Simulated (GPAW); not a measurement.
**Ca3AsP: density, localisation and related maps**

Input

```
from ase.dft.bandgap import bandgap
from ase.io import read, write
from ase.units import Bohr, GPa
from gpaw import GPAW, PW
from gpaw.elf import elf_from_dft_calculation

atoms = read('Ca3AsP.xyz')

calc = GPAW(mode=PW(600),
            xc='LDA',
            kpts={'size': (5, 5, 5), 'gamma': True},
            occupations={'name': 'improved-tetrahedron-method'},
            nbands=34,
            convergence={'density': 1e-05, 'energy': 1e-05},
            maxiter=150,
            txt='gpaw.txt')
atoms.calc = calc
energy = atoms.get_potential_energy()
forces = atoms.get_forces()
stress = atoms.get_stress()
calc.write('gs.gpw')
write('result.traj', atoms)
print(f'Energy: {energy:.6f} eV')
print('Forces (eV/A):')
print(forces.round(4))
print('Stress (GPa):', (stress / GPa).round(3))
print('Fermi level:', round(calc.get_fermi_level(), 4), 'eV')
print(f'Gap: {bandgap(calc)[0]:.4f} eV, direct: {bandgap(calc, direct=True)[0]:.4f} eV')

# fields on the real-space grid
write('density.cube', atoms, data=calc.get_pseudo_density() * Bohr**3)
write('potential.cube', atoms, data=calc.get_electrostatic_potential())
write('elf.cube', atoms, data=elf_from_dft_calculation(calc).data)
```

Launched as:

```sh
OMP_NUM_THREADS=1 python run.py
```

Below, planes, directions and counts refer to the conventional cell (a = 5.33 Å, b = 5.33 Å, c = 5.33 Å, α = 90.00°, β = 90.00°, γ = 90.00°).

Space group Pm-3m; a structure from a database of computed crystals, not necessarily the ambient phase; computed pressure about −3 GPa in this cell.

Level of theory: Kohn-Sham DFT of a periodic cell, LDA, GPAW PAW data sets (gpaw-data 1.2.1) in GPAW 26.7.0.

Core electrons are frozen (PAW), and the valence fields are smoothed inside the atomic spheres.

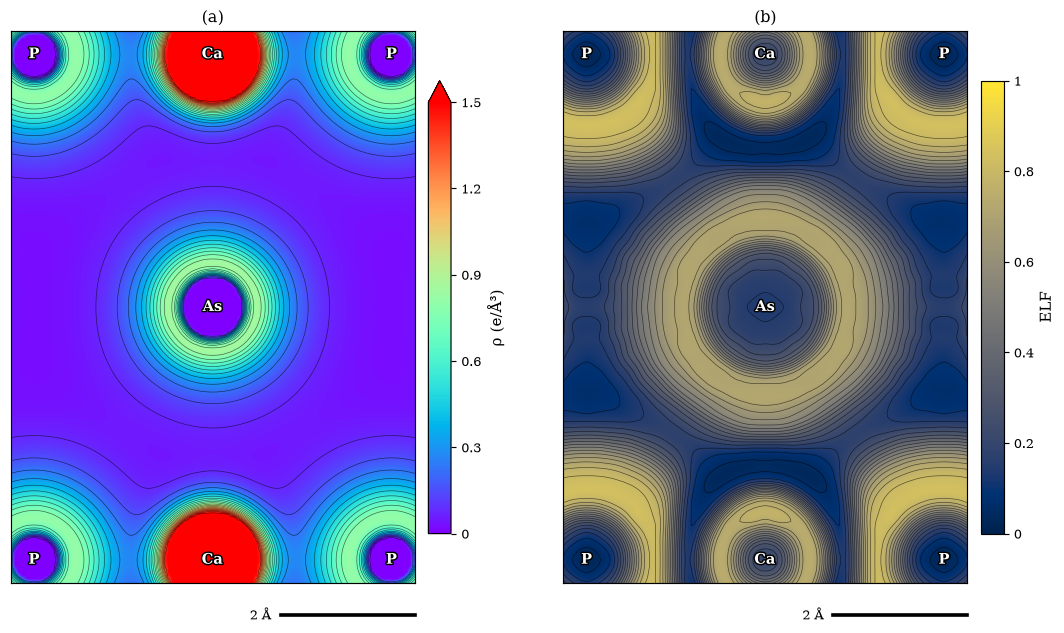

Figure 1. (a) valence electron density; (b) electron localisation function on the (101̄) plane of the conventional cell.

What does the map show?

The plane passes through As, Ca and P nuclei. Ca–P (2.67 Å): ρ at the midpoint is about 0.28 e/Å³; the ELF peaks at about 0.80 in the valence shell of P, 1.0 Å from its nucleus, and is about 0.35 at the midpoint. Ca–As (3.77 Å): ρ is about 0.07 e/Å³ halfway, with its minimum of 0.05 e/Å³ about 1.6 Å from Ca; the ELF peaks at about 0.70 in the valence shell of As, 1.4 Å from its nucleus, and drops to about 0.05 between the two atoms. Between the atoms the lowest density in this plane is 0.03 e/Å³. The features right at Ca lie inside the PAW spheres, where the map follows smoothed inner orbitals and isn't to be read closely.

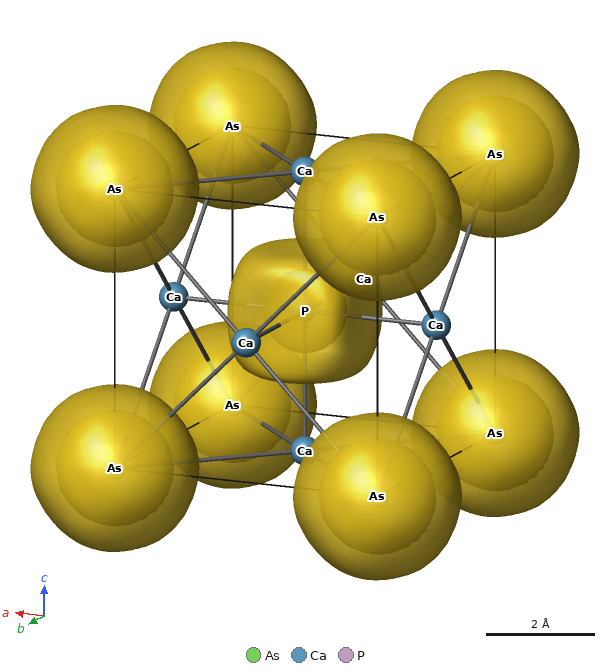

Figure 2. Isosurface of the ELF at 0.65 (yellow), seen at an oblique angle. Core shells and regions of very low density are left out. Sticks mark near contacts.

Identify the bonds, lone pairs and shells in this picture.

The surface consists of one region wrapped around As (its valence shell) and one region wrapped around P (its valence shell), counted in one cell of 5 atoms. Any copies at cell faces, edges or corners count once.

The GPAW run behind this (5 atoms in its input) needed 46 s (wall time) on one thread of Arm Neoverse N1. The host was shared with other jobs.
